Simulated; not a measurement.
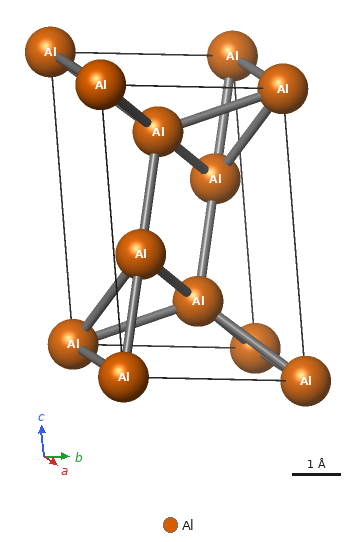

Fig. 1: The input geometry (ball-and-stick view of the reduced cell, seen slightly off an axis). Near neighbours in the crystal (not all of them lie inside the picture): Al has 12 Al at 2.77 to 2.87 Å.

Run report: Al, single-point calculation

- system: Al (5 atoms in the cell)
- method: DFT PBE, scalar-relativistic, plane waves, PAW, no spin polarisation

The structure derives from an entry of the Crystallography Open Database. It belongs to a series of runs on one base structure; here: band edges of the strained film's bulk.

Input file:
```yaml
crystal:
  lattice:
    - [6.1938651558, -2.94436e-05, 0.008518794]
    - [-2.94436e-05, 6.1937230307, 0.0428153917]
    - [-1.8552726935, -0.6048689668, 2.0674662261]
  atoms:
    - { symbol: Al, position: [0.0, 0.0, 0.0] }
    - { symbol: Al, position: [0.2, 0.4, 0.0] }
    - { symbol: Al, position: [0.4, 0.8, 0.0] }
    - { symbol: Al, position: [0.6, 0.2, 0.0] }
    - { symbol: Al, position: [0.8, 0.6, 0.0] }
basis:
  ecutwfc: 420
kpoints:
  mp_grid: { grid: [6, 6, 16] }
hamiltonian:
  xc: pbe
scf:
  occupations: { method: gaussian, width: 0.1 }
output:
  forces: true
  stress: true
  eigenvalues: true
```

Launch command:
```bash
dft run input.yaml --threads 4 --pin off --max-ram 10240MiB --backend cpu --events-out ev --progress --plain --runs-dir out
```

The program's output:
```
Engine: dft, x86_64-unknown-linux-gnu
Pseudopotentials: kind: paw
Pseudopotential: Al, paw, valence charge 3, recommended cutoff 420 eV (normal), Al.paw
Functional definition: PBE
  parameter kappa = 0.804
  parameter beta = 0.06672455060314922
  exchange = pbe_x(kappa = kappa, mu = beta*pi^2/3)
  correlation = pbe_c(beta = beta)
Crystal: 5 atoms, lattice volume = 79.573 Å³
Basis set: ecut = 420 eV, 1563 PW (Γ), exchange–correlation on 90×90×40 points (8 copies of the dense FFT grid, shifted against one another)
Bands: 13, of which v1, the nominal top of the filled ones, is band 8 counted from 1 (7 counted from 0)
Symmetry: 10 space group operations
Space group: P-1 (ITA 2), of the structure as read, at distance tolerance 4.3e-5 Å
k-points: 292 of 576
Non-local potential: Al, projectors of the file, l = 0: 2, l = 1: 2, l = 2: 1
PAW form: soft (Blöchl's): semilocal exchange-correlation on the pseudo side does not see the compensation charge
PAW one-centre angular grid: Al, 110 points (default); XC on 64 Gauss nodes
Initial density: superposition of atomic densities (neutral atoms: chi_scale 0, normalization atom), corrected by the library's trained network
Initial wavefunctions: pseudopotential atomic-orbital guess
Functional: x = pbe(κ = 0.804, μ = 0.2195149727645171), c = pbe(β = 0.06672455060314922)
SCF iter   1: F=—  HF=-2687.463237 eV  |F-HF|=—  |Δ(HF+E_count)|=         —  Δρ=5.59e-4  dr2=1.06e-4  ethr=1.77e-3  ⟨swp⟩=6.9  Hψ=27801  notcnv=0
preconditioner: auto → none  [metal: Δε(μ)=0.011 eV  Ē_g=7.323 eV  σ=0.100 eV  W_gap=0.06  n_scr=8 (ndim 8)  ℏωp=16.1 eV  f_vac=0.000  D(μ)=1.55/eV (n_scr^D=8)  sad-step TF]
SCF iter   2: F=—  HF=-2687.463495 eV  |F-HF|=—  |Δ(HF+E_count)|=   2.58e-4  Δρ=3.23e-4  dr2=3.83e-5  ethr=7.08e-7  ⟨swp⟩=2.0  Hψ=7868  notcnv=0
SCF iter   3: F=—  HF=-2687.463457 eV  |F-HF|=—  |Δ(HF+E_count)|=   3.80e-5  Δρ=4.77e-5  dr2=1.74e-6  ethr=2.55e-7  ⟨swp⟩=1.8  Hψ=5281  notcnv=0
SCF iter   4: F=—  HF=-2687.463456 eV  |F-HF|=—  |Δ(HF+E_count)|=   3.40e-7  Δρ=2.08e-5  dr2=3.32e-7  ethr=1.16e-8  ⟨swp⟩=1.0  Hψ=3523  notcnv=0
iter 5 did not close the SCF: its close was put off for the readings that it lacked (scf_convergence_deferred on its scf_iter line)
SCF iter   5: F=-2687.463456 eV  HF=-2687.463456 eV  |F-HF|=1.57e-9  |Δ(HF+E_count)|=   3.70e-8  Δρ=2.70e-6  dr2=5.98e-9  ethr=2.21e-9  ⟨swp⟩=1.0  Hψ=3523  notcnv=0
SCF iter   6: F=-2687.463456 eV  HF=-2687.463456 eV  |F-HF|=1.25e-10  |Δ(HF+E_count)|=   1.21e-9  Δρ=7.78e-7  dr2=4.92e-10  ethr=3.99e-11  ⟨swp⟩=3.9  Hψ=15241  notcnv=0
the search or the solves at the SCF's close seem to have found levels that the self-consistency loop had missed (the run counts 1). By its estimate they hold under 1e-12 electrons; where the run keeps them, the occupations were computed again with them
SCF 1 converged in 6 iterations: F = -2687.463456 eV  dr2 = 4.92e-10
  greatest PAW one-centre occupation: 0.447 electrons in one spin orbital (limit 2), on the Al atom at site 4 (counted from 0), in its partial waves of l = 0
SCF converged after 6 iterations
Free energy (F): -2687.463456 eV
Harris-Foulkes:  -2687.463456 eV  (|F-HF|=1.25e-10)
Internal energy: -2687.455710 eV  (E = F + TS)
E sigma→0 (E₀):  -2687.459583 eV
Entropy (-TS):   -0.007746 eV (-1.549 meV/atom)
Fermi energy:    8.312478 eV
--- Per-component energies (eV) ---
  E_band       = 57.035748
  E_kinetic    = 116.630634
  E_local      = 52.246365  (includes V_loc(G=0)·N_el)
  E_nonlocal   = 51.989791
  E_hartree    = 0.551103
  E_xc         = -199.858022
  E_vxc        = -146.347243  (∫ρ·V_xc dr)
  E_paw        = -2337.020237  (= ΣΔE_a)
  E_vpaw       = -18.586013  (= ΣTr[D̂ρ^β])
  E_aug_tail   = -0.000011  (compensation charges beyond the density's cutoff)
  E_ewald      = -371.995332
  E_smearing   = -0.007746  (= −TS)
  E_closure    = 0.000000  (closes the sum)
  Σ components = -2687.463456   (vs F -2687.463456, Δ=0.00e0)
--- Forces (eV/Å), atoms counted from 1 ---
  atom   1  Al     0.00000000    -0.00000000     0.00000000
  atom   2  Al     0.00000000     0.00000000     0.00000000
  atom   3  Al     0.00000000    -0.00000000     0.00000000
  atom   4  Al     0.00000000    -0.00000000     0.00000000
  atom   5  Al     0.00000000    -0.00000000     0.00000000
  max |Σ_I F_I| component: 1.20e-25 eV/Å
--- Stress (GPa, compression-positive) ---
        4.475850       0.131062       0.001578
        0.131062       5.062066       0.029690
        0.001578       0.029690      -0.006279
  P = ⅓ Tr σ = 3.1772 GPa (31.772 kbar)
--- Band table (eV; the first three rows and the last of 292) ---
  k-point 0: bands = ["-3.0532", "1.0514", "1.0514", "3.7006", "3.7006", "5.8019", "5.8019", "9.4349", "9.4349", "13.0171", "13.0171", "15.6408", "15.6408"]
  k-point 1: bands = ["-2.9189", "0.7835", "1.5790", "2.6063", "4.8836", "5.2638", "6.7422", "7.9997", "11.0503", "12.3526", "13.8691", "13.9383", "14.0977"]
  k-point 2: bands = ["-2.5168", "0.7767", "1.7574", "2.3629", "4.6182", "6.6450", "6.7957", "7.9314", "11.4441", "11.6360", "12.3247", "13.2842", "14.2466"]
  k-point 291: bands = ["1.9344", "1.9344", "4.1202", "4.1202", "5.6111", "6.5737", "6.5737", "7.1118", "7.6475", "7.6475", "10.8558", "10.8558", "13.3657"]
```

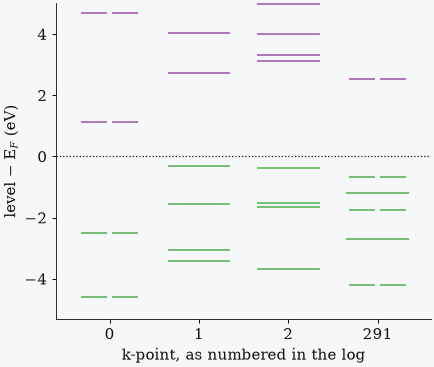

Fig. 2: Kohn–Sham levels near the Fermi level (dotted) at the few k-points that the log prints; levels within 0.02 eV of each other stand side by side. The system is metallic on the full mesh.

Results in brief:

| quantity | value |
| --- | --- |
| outcome | converged |
| space group (tolerance 0.01 Å) | P-1 (2) |
| electrons treated | 15 |
| free energy | −2687.4635 eV |
| Fermi energy | 8.312 eV |
| gap on the k-point mesh | none (metallic) |
| pressure | 3.18 GPa |
| largest force (length of the vector) | under 0.001 eV/Å |
| hardware | 4 threads of Intel Xeon (Granite Rapids), 32 GiB of memory available, shared host |
| wall time | 2.9 s (CPU time 11 s) |
| peak memory | 0.61 GiB |
